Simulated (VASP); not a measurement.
# NaI and KI: how the bands change down the column

NaI and KI in one structure type (Fm3̄m), both from an LDA calculation with spin–orbit coupling by VASP. They differ in one element alone, Na and K, which stand in one column of the periodic table. Each panel has its zero at its own valence-band top.

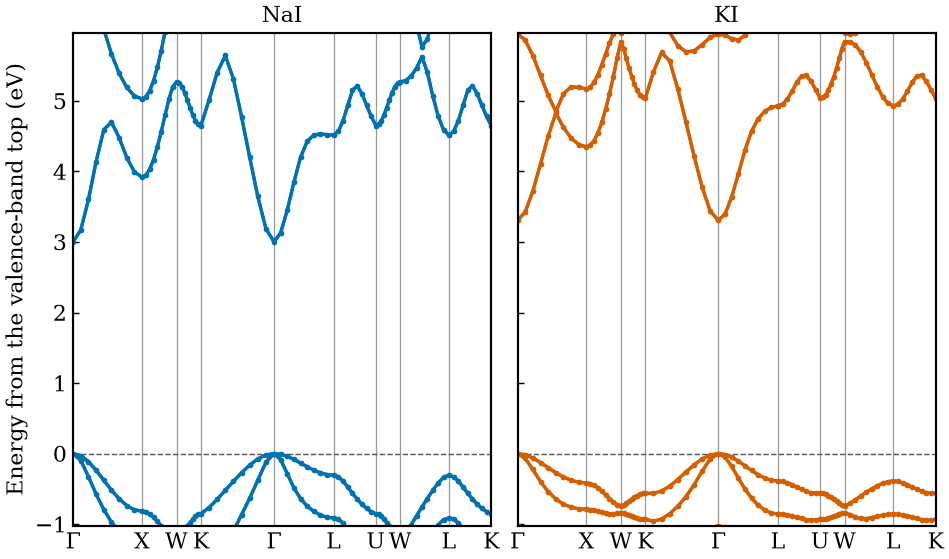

| compound | a (Å) | gap on the path (eV) | kind | valence top | conduction bottom |
| --- | --- | --- | --- | --- | --- |
| NaI | 6.47 | 3.00 | direct | Γ | Γ |
| KI | 7.05 | 3.31 | direct | Γ | Γ |

From NaI to KI the gap rises, from 3.00 to 3.31 eV. Both gaps are direct on this path. Spin–orbit coupling is included.

What the underlying runs cost (VASP, SCF and bands, LDA, spin-orbit, 2 atoms, k-mesh 6×6×6, cutoff 350 eV), on shared hosts:

| formula | hardware | wall time |
| --- | --- | --- |
| NaI | 4 MPI ranks of Intel Xeon Platinum 8259CL at 2.50GHz (Skylake/Cascade Lake) | 53 s |
| KI | 4 MPI ranks of Intel Xeon 6975P-C (Granite Rapids) | 30 s |
